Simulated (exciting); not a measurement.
# The Cu K absorption edge of Cu₂O from the Bethe–Salpeter equation

Cuprite (Cu₂O) in the cubic space group Pn3̄m, a = 4.260 Å. The absorbing Cu atom has two O at 1.84 Å as nearest neighbours. The all-electron program exciting solved the Bethe–Salpeter equation for the Cu K edge on LDA bands, with 28 empty bands on 4 × 4 × 4 k-points and a Lorentzian half width of 0.78 eV. The curves differ in how much of the interaction between the excited electron and the core hole they keep.

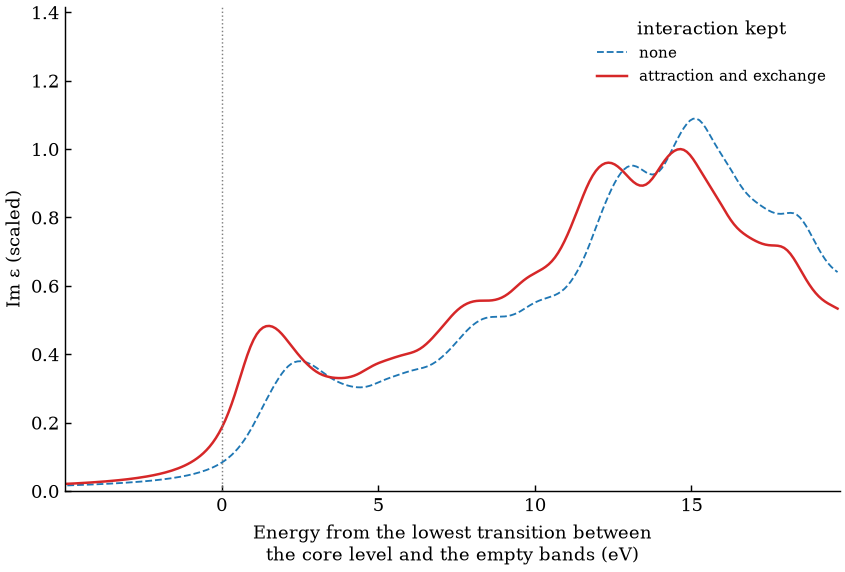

In the range drawn the curve without any interaction is highest at 15.1 eV, the one with the full interaction at 12.4 and 14.6 eV. Of the absorption drawn, the part below 3 eV rises from 8 to 12 %. The first bright line lies 0.5 eV above the plot's zero. On 64 k-points such energies aren't converged. Small wiggles at higher energy come partly from the coarse mesh. Absolute edge energies aren't given, since Kohn–Sham levels miss them by far.

Unless a measurement is named, the values are calculated.

Wall times in the study that this comes from, which may hold more runs than are used here (exciting, LDA, LAPW, Cu2O, 6 atoms, k-mesh 4×4×4), on shared hosts:

| run | empty bands | hardware | runs | wall time |
| --- | --- | --- | --- | --- |
| SCF | – | 4 MPI ranks of Arm Neoverse V1 | 2 | 2 to 2.1 min each |
| core-level BSE | 28 | 4 MPI ranks of Arm Neoverse V1 | 1 | 27 min |
| independent-particle core spectrum, from stored matrix elements | 28 | 4 threads of Arm Neoverse V1 | 1 | 1.5 s |

Each time is that of one step. Some steps read the files of earlier runs, which need not all be listed here.
